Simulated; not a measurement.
# Density of states of CdSe by r²SCAN and RPBE

Cadmoselite (CdSe) in the hexagonal space group P6₃mc, with a = 4.300 Å and c = 7.020 Å. The same cell was run with r²SCAN and RPBE. Each set counts from its own valence-band top. Curves are smoothed (Gaussian, σ = 0.1 eV).

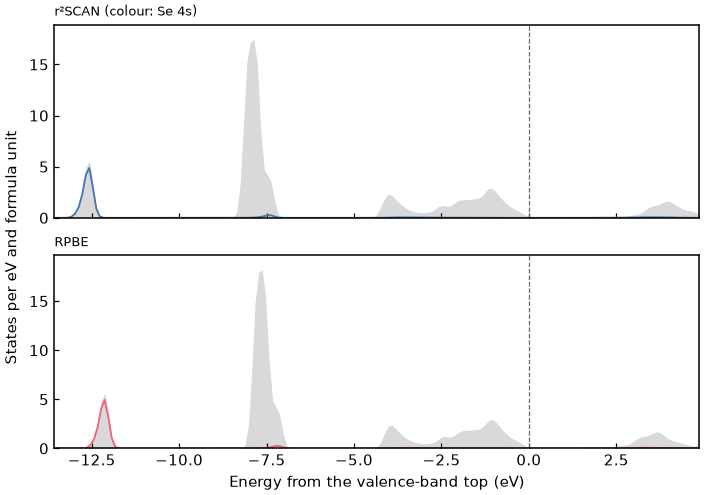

Means are taken over the group of filled bands that holds most of a shell.

| level | gap (eV) | mean energy of filled Se 4s (eV) | mean energy of filled Cd 4d (eV) | mean energy of filled Se 4p (eV) |
| --- | --- | --- | --- | --- |
| r²SCAN | 1.20 | −12.62 | −7.86 | −1.96 |
| RPBE | 0.88 | −12.17 | −7.61 | −1.91 |

The gap is 0.32 eV wider with r²SCAN. Counted from the valence-band top, the filled Se 4s states lie at −12.17 eV on average with RPBE and at −12.62 eV with r²SCAN.

Values given without a source come from calculations.

What the underlying runs cost (SCF, bands and DOS, CdSe, 4 atoms, k-mesh 6×6×4, dense mesh 12×12×6), all on 2 threads of Arm Neoverse V2, shared host:

| level | cutoff | wall time |
| --- | --- | --- |
| r2SCAN | 500 eV | 60 s |
| RPBE | 420 eV | 32 s |
